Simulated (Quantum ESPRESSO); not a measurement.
# The B K absorption edge of Be₂B

Be₂B in the cubic space group Fm3̄m, with a = 4.670 Å. The absorbing B atom has eight Be at 2.02 Å as nearest neighbours. Quantum ESPRESSO's XSpectra gave the spectrum, with LDA and dipole transitions into the empty bands. One of the 24 atoms of the repeated cell carries a core hole, and the excited electron sits in the lowest empty state. The lines are broadened by a Lorentzian of 0.4 eV half width that widens to 1.75 eV at 25 eV.

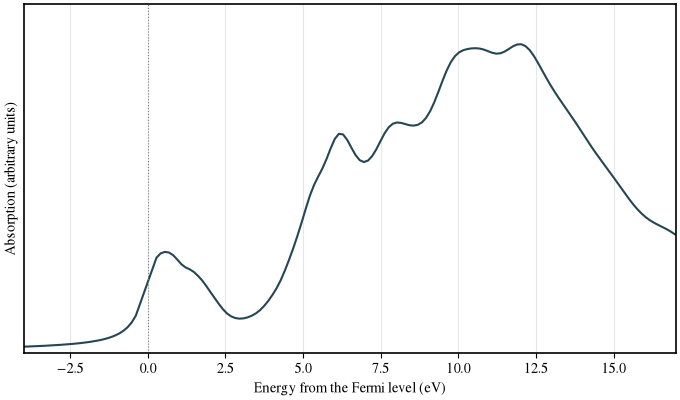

**At what energy does the curve first reach half of its greatest height?** At about 5.2 eV.

**Which states does this edge probe?** Since the electron starts in a 1s level, only empty states of p character at the B atom show.

The cell is small for a core hole: its images are 6.6 Å away.

Values given without a source come from calculations.

What the underlying runs cost (LDA, Be2B, cutoff 57 Ry), all on 4 MPI ranks of Arm Neoverse V1, shared host:

| program | run | atoms | k-mesh | core hole | wall time |
| --- | --- | --- | --- | --- | --- |
| Quantum ESPRESSO's pw.x | SCF | 3 | 10×10×10 | – | 3.3 s |
| Quantum ESPRESSO's pw.x | SCF | 24 | 5×5×5 | XCH | 81 s |
| Quantum ESPRESSO's xspectra.x | absorption spectrum | 24 | 6×6×6 | XCH | 5.4 min |

Each time is that of one step. Some steps read the files of earlier runs, which need not all be listed here.

[This study's Quantum ESPRESSO runs used version 7.5.]
